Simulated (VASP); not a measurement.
## CaAs2Pd2: structure and properties in VASP

How well does rev-vdW-DF2 reproduce what experiment finds for CaAs2Pd2? The cell is relaxed first, and properties follow on it. The steps: full relaxation (rev-vdW-DF2), density, ELF and potential (rev-vdW-DF2), band structure (rev-vdW-DF2), density of states (rev-vdW-DF2), vibrations at Γ (rev-vdW-DF2), volume scan with rev-vdW-DF2 and fit for rev-vdW-DF2. The start is a computed cell from the Materials Project.

Program: VASP 6.6.1. Level of theory: rev-vdW-DF2; plane waves and PAW (Ca_sv, As, Pd). Results are calculated unless marked as measured.

**What experiment says.**

For CaPd2As2, ThCr2Si2-type, collapsed tetragonal (crushed flux-grown crystals), “Superconducting and Normal State Properties of APd2As2 (A = Ca, Sr, Ba) Single Crystals” (2013, arxiv:1304.7148) gives, by powder XRD, Rietveld: lattice constant a 4.2824 ± 0.0002 Å; lattice constant c 10.088 ± 0.0004 Å.

Most raw output is cut from this account.

### 1. Set-up

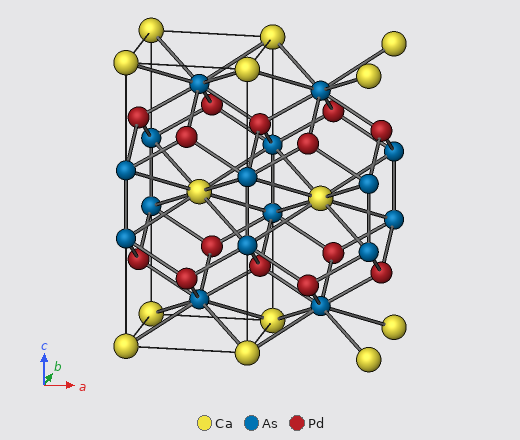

The cell as given, slightly off an axis (calcium yellow, arsenic blue, palladium red). 2×1×1 cells are drawn. This picture shows the conventional cell, with its axes. Some periodic images of atoms are drawn too.

Coordinates:

```cif
data_structure
_symmetry_space_group_name_H-M 'I4/mmm'
_symmetry_Int_Tables_number 139
_cell_length_a 4.3098
_cell_length_b 4.3098
_cell_length_c 10.2267
_cell_angle_alpha 90.000
_cell_angle_beta 90.000
_cell_angle_gamma 90.000
_cell_volume 189.95
loop_
_atom_site_label
_atom_site_type_symbol
_atom_site_symmetry_multiplicity
_atom_site_Wyckoff_symbol
_atom_site_fract_x
_atom_site_fract_y
_atom_site_fract_z
_atom_site_occupancy
Ca1 Ca 2 a 0.00000 0.00000 0.00000 1
As1 As 4 e 0.00000 0.00000 0.37975 1
Pd1 Pd 4 d 0.00000 0.50000 0.25000 1
```

### 2. Full relaxation (rev-vdW-DF2)

Properties are meant for the cell that this level of theory prefers, so cell and atoms are relaxed first (ISIF = 3) until forces and stress are small; EDIFFG sets the threshold. rev-vdW-DF2 revises the exchange of vdW-DF2 for solids. LUSE_VDW switches on a nonlocal correlation term for dispersion.

INCAR

```
SYSTEM = CaAs2Pd2
PREC = Accurate
ENCUT = 400
EDIFF = 1E-06
NELM = 100
ISMEAR = 1
SIGMA = 0.2
LREAL = .FALSE.
ALGO = Normal
GGA = MK
AGGAC = 0
LUSE_VDW = .TRUE.
PARAM1 = 0.1234
PARAM2 = 0.711357
ZAB_VDW = -1.8867
LASPH = .TRUE.
NBANDS = 26
LORBIT = 11
LWAVE = .FALSE.
LCHARG = .FALSE.
KPAR = 4
IBRION = 2
NSW = 60
ISIF = 3
EDIFFG = -0.01
```

POSCAR

```
CaAs2Pd2
1.0
   -2.1548951894      2.1548951894      5.1133625126
    2.1548951894     -2.1548951894      5.1133625126
    2.1548951894      2.1548951894     -5.1133625126
Ca As Pd
1 2 2
Direct
    0.0000000000      0.0000000000      0.0000000000
    0.3797473200      0.3797473200      0.0000000000
    0.6202526800      0.6202526800      0.0000000000
    0.7500000000      0.2500000000      0.5000000000
    0.2500000000      0.7500000000      0.5000000000
```

KPOINTS

```
Automatic mesh
0
Gamma
7 7 7
0 0 0
```

The projector-augmented-wave data sets are Ca_sv, As and Pd (PBE family, release 64).

The run is started by

```
> mpirun -np 4 vasp_std
```

Elapsed: 9 min, on 4 MPI ranks of AMD EPYC 7R43, shared host; peak memory 2.3 GiB.

The PAW data sets were made with PBE, which is usual practice but a small mismatch for other functionals. The run keeps the 16 symmetry operations of its start, so it cannot find a distortion of lower symmetry.

Relaxation path:

```
step  energy less that of the first step (eV)  largest force (eV/Å)  pressure (GPa)  volume (Å³)
   1                                   0.0000                0.0895            0.27        94.98
   2                                  -0.0007                0.0306           -0.15        95.42
   3                                  -0.0007                0.0361           -0.09        95.37
   4                                  -0.0008                0.0024            0.04        95.28
   5                                  -0.0008                0.0038            0.05        95.28
   6                                  -0.0009                0.0055            0.01        95.32
```

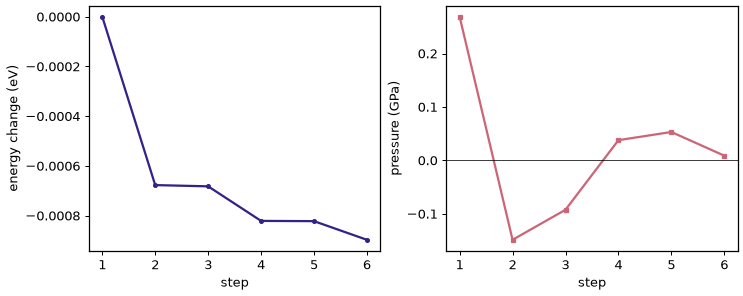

Energy and pressure along the relaxation.

```
conventional cell, symmetrised  before   after  change
                         a (Å)   4.310   4.317  +0.2 %
                         b (Å)   4.310   4.317  +0.2 %
                         c (Å)  10.227  10.229  +0.0 %
              volume (Å³/atom)   19.00   19.06  +0.4 %
```

Final coordinates:

```xyz
5
Lattice="-2.1586 2.1586 5.1143 2.1586 -2.1586 5.1143 2.1586 2.1586 -5.1143" Properties=species:S:1:pos:R:3 pbc="T T T"
Ca    0.0000    0.0000    0.0000
As    0.0000    0.0000    3.8771
As    0.0000    0.0000    6.3515
Pd    0.0000    2.1586    2.5572
Pd    2.1586    0.0000    2.5572
```

This step gave:

* electrons: 40
* bands: 26
* irreducible k-points: 40
* symmetry operations: 16
* free energy (TOTEN): -15.58 eV
* energy at zero smearing: -15.58 eV
* Fermi energy: 6.791 eV
* pressure: 0.008936 GPa
* metallic: yes
* SCF cycles over all ionic steps: 39

It ends with a largest force of 0.005 eV/Å and a pressure of 0.01 GPa.

### 3. Density, ELF and potential (rev-vdW-DF2)

A single point on the relaxed cell gives a clean self-consistent state, with density, ELF and potential written out.

Changes to INCAR since step 2:

```diff
@@ -19,7 +19,5 @@
 LWAVE = .FALSE.
-LCHARG = .FALSE.
-KPAR = 4
-IBRION = 2
-NSW = 60
-ISIF = 3
-EDIFFG = -0.01
+LCHARG = .TRUE.
+ISIF = 2
+LELF = .TRUE.
+LVHAR = .TRUE.
```

POSCAR

```
CaAs2Pd2
1.0
   -2.1586138166      2.1586138166      5.1143084245
    2.1586138166     -2.1586138166      5.1143084245
    2.1586138166      2.1586138166     -5.1143084245
Ca As Pd
1 2 2
Direct
    0.0000000000      0.0000000000      0.0000000000
    0.3790456275      0.3790456275      0.0000000000
    0.6209543725      0.6209543725      0.0000000000
    0.7500000000      0.2500000000      0.5000000000
    0.2500000000      0.7500000000      0.5000000000
```

KPOINTS is that of step 2.

The run is started by

```
> mpirun -np 4 vasp_std
```

The job ended after 85 s (4 MPI ranks; peak memory 1.1 GiB).

Numbers from this step:

- SCF cycles: 13
- bands: 28
- pressure: 0.01852 GPa

Valence electrons inside each PAW sphere by angular momentum. Sphere charges, by row:

```
atom  s (e)  p (e)  d (e)  tot (e)
 Ca1  2.025  5.836  0.256    8.116
 As2  1.224  1.464  0.079    2.767
 As3  1.224  1.464  0.079    2.767
 Pd4  0.443  0.491   8.64    9.574
 Pd5  0.443  0.491   8.64    9.574
```

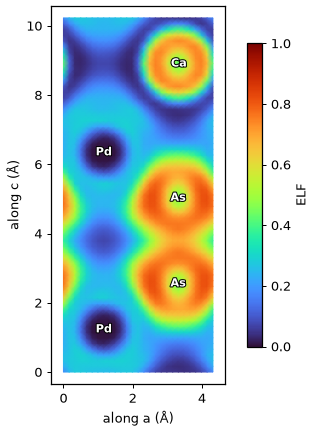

ELF in the ac plane of the conventional cell at fractional y = 0.000, with atoms of Ca and As and Pd within 0.2 Å of it. It is the smooth field of the valence electrons, not physical close to the nuclei. The map starts off the cell's origin, so that atoms lie inside it.

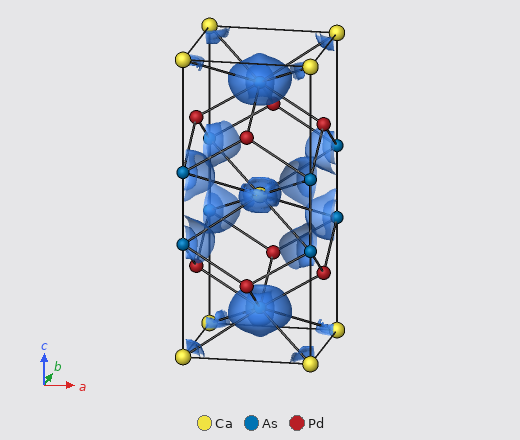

Surface of ELF = 0.74.

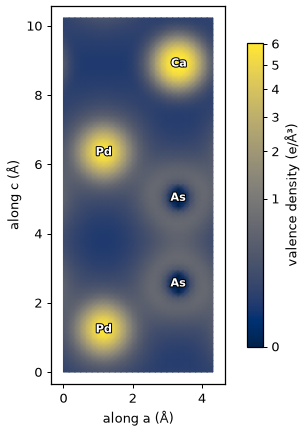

Valence density in the ac plane of the conventional cell at fractional y = 0.000, with atoms of Ca and As and Pd within 0.2 Å of it. It is the smooth field of the valence electrons, not physical close to the nuclei. The map starts off the cell's origin, so that atoms lie inside it. The colour scale is stretched toward low values.

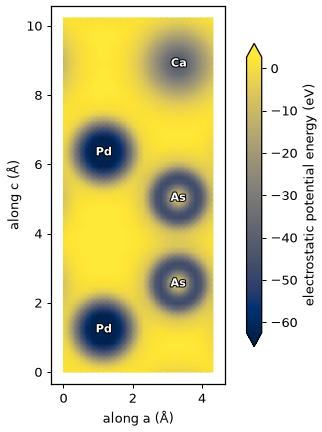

Electrostatic potential energy in the ac plane of the conventional cell at fractional y = 0.000, with atoms of Ca and As and Pd within 0.2 Å of it. With pseudopotentials it is smooth inside the atoms' cores, unlike the true potential. The map starts off the cell's origin, so that atoms lie inside it.

In this run the pressure is 0.02 GPa, small enough to go on.

### 4. Band structure (rev-vdW-DF2)

The mesh alone shows little of the dispersion and can miss band extrema, so KPOINTS_OPT adds a path through the symmetry points after the self-consistent cycle.

Changes to INCAR since step 3:

```diff
@@ -16,8 +16,6 @@
 LASPH = .TRUE.
-NBANDS = 26
+NBANDS = 35
 LORBIT = 11
 LWAVE = .FALSE.
-LCHARG = .TRUE.
-ISIF = 2
-LELF = .TRUE.
-LVHAR = .TRUE.
+LCHARG = .FALSE.
+KPAR = 4
```

POSCAR is that of step 3.

KPOINTS is that of step 3.

KPOINTS_OPT

```
Line mode
16
Line-mode
Reciprocal
  0.00000000   0.00000000   0.00000000 GAMMA
  0.50000000  -0.50000000   0.00000000 X

  0.50000000  -0.50000000   0.00000000 X
  0.50000000  -0.50000000   0.08907300 Y

  0.50000000  -0.50000000   0.08907300 Y
  0.29453650  -0.29453650   0.29453650 S

  0.29453650  -0.29453650   0.29453650 S
  0.00000000   0.00000000   0.00000000 GAMMA

  0.00000000   0.00000000   0.00000000 GAMMA
  0.50000000   0.50000000  -0.50000000 Z

  0.50000000   0.50000000  -0.50000000 Z
  0.70546350   0.29453650  -0.29453650 S1

  0.70546350   0.29453650  -0.29453650 S1
  0.50000000   0.00000000   0.00000000 N

  0.50000000   0.00000000   0.00000000 N
  0.75000000  -0.25000000  -0.25000000 P

  0.75000000  -0.25000000  -0.25000000 P
  0.91092700   0.08907300  -0.50000000 Y1

  0.91092700   0.08907300  -0.50000000 Y1
  0.50000000   0.50000000  -0.50000000 Z

  0.50000000  -0.50000000   0.00000000 X
  0.75000000  -0.25000000  -0.25000000 P
```

The run is started by

```
> mpirun -np 4 vasp_std
```

Wall time 4.2 min (4 MPI ranks); peak memory 2.4 GiB.

Spin-orbit coupling is off here; it would split degenerate levels.

Numbers from this step:

* SCF cycles: 12
* bands: 35
* pressure: -0.01704 GPa

Electronic bands along the path, in eV, zero at the Fermi level; # counts the bands kept:

```
    point    #11    #12    #13    #14    #15   #16   #17   #18
        Γ  -1.32  -1.32  -1.30   0.48   0.48  0.82  1.56  3.32
        X  -2.49  -2.31  -1.22  -1.06  -0.72  1.03  3.30  3.89
        Y  -2.53  -1.96  -1.05  -0.84  -0.73  1.20  3.55  3.88
        S  -2.87  -0.79  -0.61  -0.57   1.75  2.36  2.52  2.71
        Γ  -1.32  -1.32  -1.30   0.48   0.48  0.82  1.56  3.32
        Z  -1.65  -1.30  -0.33   0.58   1.42  1.80  2.52  2.52
       S1  -2.87  -0.79  -0.61  -0.57   1.75  2.36  2.52  2.71
        N  -2.79  -1.91  -0.52   0.50   1.30  1.47  2.65  2.85
        P  -2.50  -1.90  -1.90  -0.78  -0.78  0.76  3.71  3.94
       Y1  -2.53  -1.96  -1.05  -0.84  -0.73  1.20  3.55  3.88
        Z  -1.65  -1.30  -0.33   0.58   1.42  1.80  2.52  2.52
jump to X  -2.49  -2.31  -1.22  -1.06  -0.72  1.03  3.30  3.89
        P  -2.50  -1.90  -1.90  -0.78  -0.78  0.76  3.71  3.94
```

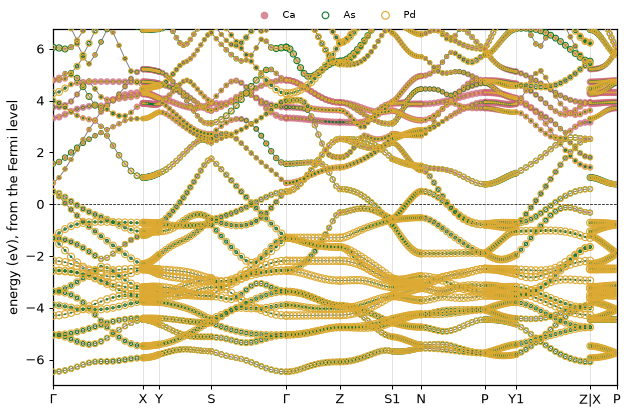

Electronic bands along the path; dots are coloured as in the legend, and their area grows with the weight.

There is no gap at this level.

### 5. Density of states (rev-vdW-DF2)

Here the states are counted by energy and projected on the atoms. The mesh is finer than in the run before.

Changes to INCAR since step 4:

```diff
@@ -5,3 +5,3 @@
 NELM = 100
-ISMEAR = 1
+ISMEAR = -5
 SIGMA = 0.2
@@ -21 +21,2 @@
 KPAR = 4
+NEDOS = 2001
```

POSCAR is that of step 4.

KPOINTS

```
Automatic mesh
0
Gamma
11 11 11
0 0 0
```

The run is started by

```
> mpirun -np 4 vasp_std
```

Wall time 3.6 min (4 MPI ranks); peak memory 3 GiB.

With tetrahedra the forces and stress of a metal are not exact derivatives of the energy.

This step gave:

| Item | Value |
| --- | --- |
| SCF cycles | 13 |
| irreducible k-points | 126 |
| free energy (TOTEN) | -15.56 eV |
| Fermi energy | 6.839 eV |
| pressure | 0.04494 GPa |
| DOS at the Fermi level | 1.967 states/eV/cell |

The density of states has structure finer than the step of the table below, so its rows give means over 1 eV, whole bins alone (the curve runs from -12.0 to 3.40 eV). Peaks (eV: height): total -4.9: 8.72, -4.1: 9.64, -3.7: 8.91, -2.8: 10.8; Pd d -4.1: 6.44, -3.7: 6.61, -3.3: 6.35, -2.8: 9.17; As p -5.7: 0.849, -5.4: 1.31, -4.9: 1.75, -4.3: 1.20; Pd p -10.5: 0.259, -4.9: 0.286, -4.3: 0.281, -3.6: 0.292.

States under -12.0 eV and over 3.4 eV are left out. Table of density of states by energy, zero at the Fermi level; means over each step; 7 of 9 lines; values in states/eV/cell:

```
energy (eV)    total    Pd d     As p    Pd p     Ca d     Pd s     As s
        -11     1.65   0.116   0.0334  0.0711  0.00204   0.0875    0.908
        -10    0.345  0.0317  0.00646  0.0207   2.1e-4  0.00303    0.199
         -9        0       0        0       0        0        0        0
         -8        0       0        0       0        0        0        0
         -7  0.00321  7.2e-4   8.1e-4  8.4e-6   2.7e-5   4.2e-4   1.3e-5
         -6     2.12   0.503    0.465  0.0443  0.00743    0.267  0.00717
         -5     4.15    1.71    0.850   0.130   0.0188    0.168  0.00954
         -4     6.35    4.12    0.629   0.199   0.0298   0.0868   0.0287
         -3     8.20    6.59    0.231   0.166   0.0343   0.0552   0.0275
         -2     2.80    1.85    0.171   0.131   0.0334   0.0312   0.0550
         -1     3.10    1.75    0.333   0.115   0.0756   0.0781   0.0416
          0     2.16   0.875    0.348   0.129   0.0968   0.0677   0.0462
          1     1.57   0.367    0.290   0.122    0.123   0.0521   0.0805
          2     2.05   0.303    0.272   0.102    0.289   0.0981    0.135
```

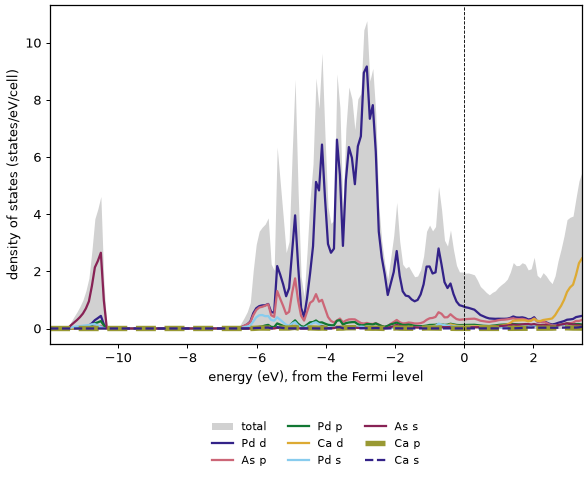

Density of states against energy.

The finer mesh and the other smearing move the Fermi level by +0.05 eV from the 7×7×7 run, a small shift, which tests the Fermi level alone. Of the states within 0.3 eV of the Fermi level, the largest shares in the PAW spheres are Pd d 39 %, As p 17 % and Pd p 6 %. The rest lies in smaller channels or between the spheres.

### 6. Vibrations at Γ (rev-vdW-DF2)

Zone-centre modes test whether the atoms sit at a minimum within this cell. IBRION = 6 takes the force constants from differences of forces between displaced cells, so the forces must be tight.

INCAR

```
SYSTEM = CaAs2Pd2
PREC = Accurate
ENCUT = 400
EDIFF = 1E-08
NELM = 100
ISMEAR = 1
SIGMA = 0.2
LREAL = .FALSE.
ALGO = Normal
GGA = MK
AGGAC = 0
LUSE_VDW = .TRUE.
PARAM1 = 0.1234
PARAM2 = 0.711357
ZAB_VDW = -1.8867
LASPH = .TRUE.
NBANDS = 26
LORBIT = 11
LWAVE = .FALSE.
LCHARG = .FALSE.
KPAR = 4
IBRION = 6
NFREE = 2
POTIM = 0.015
ISIF = 2
NSW = 1
```

POSCAR is that of step 5.

KPOINTS

```
Automatic mesh
0
Gamma
10 10 10
0 0 0
```

The run is started by

```
> mpirun -np 4 vasp_std
```

Elapsed: 33 min, on 4 MPI ranks; peak memory 3.8 GiB.

The last energy, forces, stress and levels in OUTCAR belong to the last displaced cell, not to the cell of POSCAR.

This step gave:

- bands: 26
- irreducible k-points: 102
- pressure of the cell: 0.03544 GPa
- largest force of the cell: 0.007162 eV/Å

The modes at Γ (shares of kinetic energy by element, %):

```
mode  frequency (cm⁻¹)  symmetry  Ca %  As %  Pd %
   1              -0.1  acoustic    10    37    53
   2              -0.1  acoustic    10    37    53
   3               0.0  acoustic    10    37    53
   4              35.4        Eg     0    35    65
   5              35.4        Eg     0    35    65
   6              75.2        Bg     0     0   100
   7             131.6        Eu    79     1    20
   8             131.6        Eu    79     1    20
   9             145.1       A2u    75    25     0
  10             155.3       A2u    15    38    47
  11             181.8        Eu    11    62    27
  12             181.8        Eu    11    62    27
  13             192.7        Eg     0    65    35
  14             192.7        Eg     0    65    35
  15             240.2       A1g     0   100     0
```

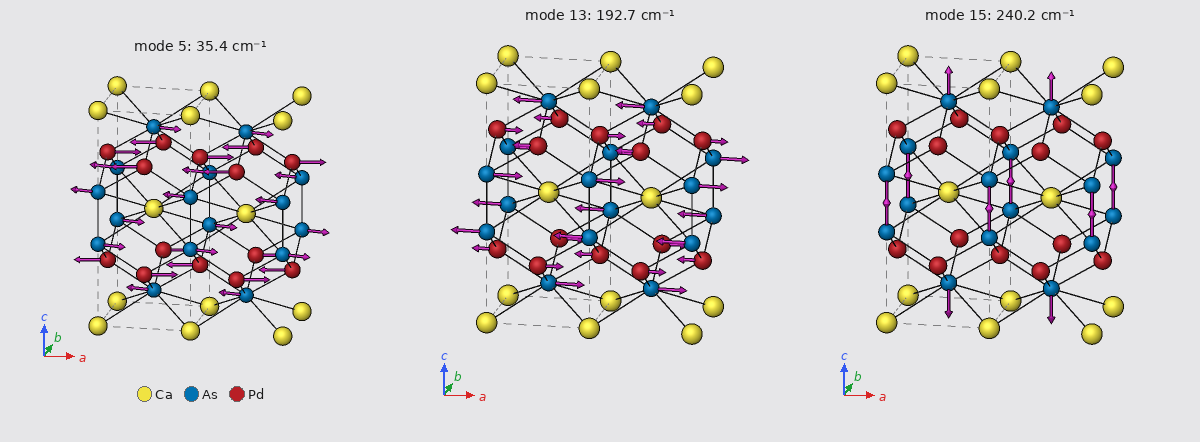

Displacement patterns of modes 5, 13 and 15 at Γ; arrows are exaggerated. 2×1×1 conventional cells are drawn. Some periodic images of atoms are drawn too.

The three acoustic modes lie within 0.1 cm⁻¹ of zero, and all others are real. By the characters of their eigenvectors the optical modes sort into (cm⁻¹) Raman active: Eg 35, Bg 75, Eg 193, A1g 240; infrared active: Eu 132, A2u 145, A2u 155, Eu 182. B labels carry no number here, since it depends on the setting of the axes. With a centre of inversion no mode is active in both.

### 7. Volume scan with rev-vdW-DF2

An equation of state needs energies on both sides of the minimum, all on one mesh and cutoff.

Changes to INCAR since step 6:

```diff
@@ -3,3 +3,3 @@
 ENCUT = 400
-EDIFF = 1E-08
+EDIFF = 1E-06
 NELM = 100
@@ -21,6 +21,2 @@
 KPAR = 4
-IBRION = 6
-NFREE = 2
-POTIM = 0.015
 ISIF = 2
-NSW = 1
```

Changes to POSCAR since step 6:

```diff
@@ -2,5 +2,5 @@
 1.0
-   -2.1586138166      2.1586138166      5.1143084245
-    2.1586138166     -2.1586138166      5.1143084245
-    2.1586138166      2.1586138166     -5.1143084245
+   -2.1145481088      2.1145481088      5.0099054883
+    2.1145481088     -2.1145481088      5.0099054883
+    2.1145481088      2.1145481088     -5.0099054883
 Ca As Pd
```

KPOINTS

```
Automatic mesh
0
Gamma
7 7 7
0 0 0
```

The run is started by

```
> mpirun -np 4 vasp_std
```

The job ended after 93 s (4 MPI ranks; peak memory 2.4 GiB; 6.1 min of CPU time).

The scan keeps the cell's shape and the fractional positions fixed.

Numbers from this step:

- irreducible k-points: 40
- free energy (TOTEN): -15.45 eV
- energy at zero smearing: -15.45 eV
- Fermi energy: 7.502 eV
- pressure: 7.191 GPa

Force by atom:

```
atom  x (eV/Å)  y (eV/Å)  z (eV/Å)   size
 Ca1     0.000     0.000     0.000  0.000
 As2     0.000     0.000     0.368  0.368
 As3     0.000     0.000    -0.368  0.368
 Pd4     0.000     0.000     0.000  0.000
 Pd5     0.000     0.000     0.000  0.000
```

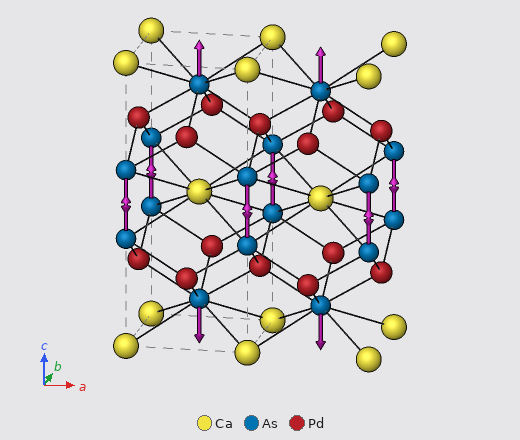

Force as arrows, the longest 0.368 eV/Å. 2×1×1 conventional cells are drawn. Some periodic images of atoms are drawn too.

The pressure here is 7.19 GPa.

### 8. Volume scan with rev-vdW-DF2 (run 2)

INCAR is that of step 7.

Changes to POSCAR since step 7:

```diff
@@ -2,5 +2,5 @@
 1.0
-   -2.1145481088      2.1145481088      5.0099054883
-    2.1145481088     -2.1145481088      5.0099054883
-    2.1145481088      2.1145481088     -5.0099054883
+   -2.1294397833      2.1294397833      5.0451876753
+    2.1294397833     -2.1294397833      5.0451876753
+    2.1294397833      2.1294397833     -5.0451876753
 Ca As Pd
```

KPOINTS is that of step 7.

The run is started by

```
> mpirun -np 4 vasp_std
```

Elapsed: 97 s, on 4 MPI ranks; peak memory 2.4 GiB.

Numbers from this step:

| Quantity | Value |
| --- | --- |
| free energy (TOTEN) | -15.52 eV |
| energy at zero smearing | -15.52 eV |
| Fermi energy | 7.251 eV |
| pressure | 4.527 GPa |

Force by atom:

```
atom  x (eV/Å)  y (eV/Å)  z (eV/Å)   size
 Ca1     0.000     0.000     0.000  0.000
 As2     0.000     0.000     0.232  0.232
 As3     0.000     0.000    -0.232  0.232
 Pd4     0.000     0.000     0.000  0.000
 Pd5     0.000     0.000     0.000  0.000
```

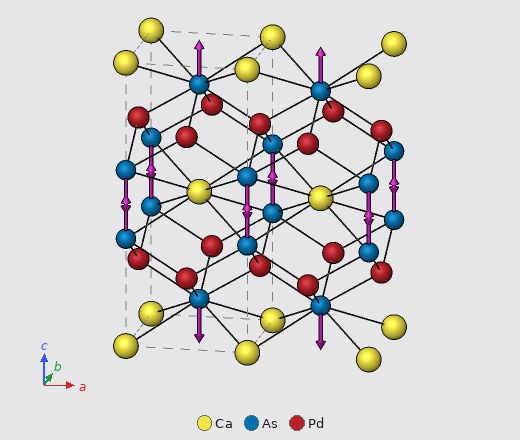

Force as arrows, the longest 0.232 eV/Å. 2×1×1 conventional cells are drawn. Some periodic images of atoms are drawn too.

The pressure falls from 7.19 to 4.53 GPa.

### 9. Volume scan with rev-vdW-DF2 (run 3)

INCAR is that of step 8.

Changes to POSCAR since step 8:

```diff
@@ -2,5 +2,5 @@
 1.0
-   -2.1294397833      2.1294397833      5.0451876753
-    2.1294397833     -2.1294397833      5.0451876753
-    2.1294397833      2.1294397833     -5.0451876753
+   -2.1441260390      2.1441260390      5.0799831726
+    2.1441260390     -2.1441260390      5.0799831726
+    2.1441260390      2.1441260390     -5.0799831726
 Ca As Pd
```

KPOINTS is that of step 8.

The run is started by

```
> mpirun -np 4 vasp_std
```

The job ended after 1.7 min (4 MPI ranks; peak memory 2.4 GiB; 6.6 min of CPU time).

The pressure falls from 4.53 to 2.15 GPa.

The run ends at a pressure of 2.15 GPa, with forces up to 0.11 eV/Å.

### 10. Volume scan with rev-vdW-DF2 (run 4)

INCAR is that of step 9.

Changes to POSCAR since step 9:

```diff
@@ -2,5 +2,5 @@
 1.0
-   -2.1441260390      2.1441260390      5.0799831726
-    2.1441260390     -2.1441260390      5.0799831726
-    2.1441260390      2.1441260390     -5.0799831726
+   -2.1586138166      2.1586138166      5.1143084245
+    2.1586138166     -2.1586138166      5.1143084245
+    2.1586138166      2.1586138166     -5.1143084245
 Ca As Pd
```

KPOINTS is that of step 9.

The run is started by

```
> mpirun -np 4 vasp_std
```

Elapsed: 1.7 min, on 4 MPI ranks; peak memory 2.4 GiB.

The pressure falls from 2.15 to 0.02 GPa.

The run ends at a pressure of 0.02 GPa, with forces up to 0.0053 eV/Å.

[end of part 1 of 2]

[Lines on the potential files, build, host, timing and source positions are cut from VASP's logs without a mark.]

[Logs are printed without paths, hosts, clocks, repeated set-up lines and the standing remarks that a program may print on its own settings, such as how far it seeks lower states.]

[Hosts, paths, dates, database ids (printed as entryN), source tags and the programs' standing remarks are cut or masked in the printed files.]

[A measured line is paired with the nearest computed mode of its activity, which favours agreement.]

[In band tables of VASP the shares of atoms and orbitals are scaled to a sum of 1 inside the atoms' spheres.]
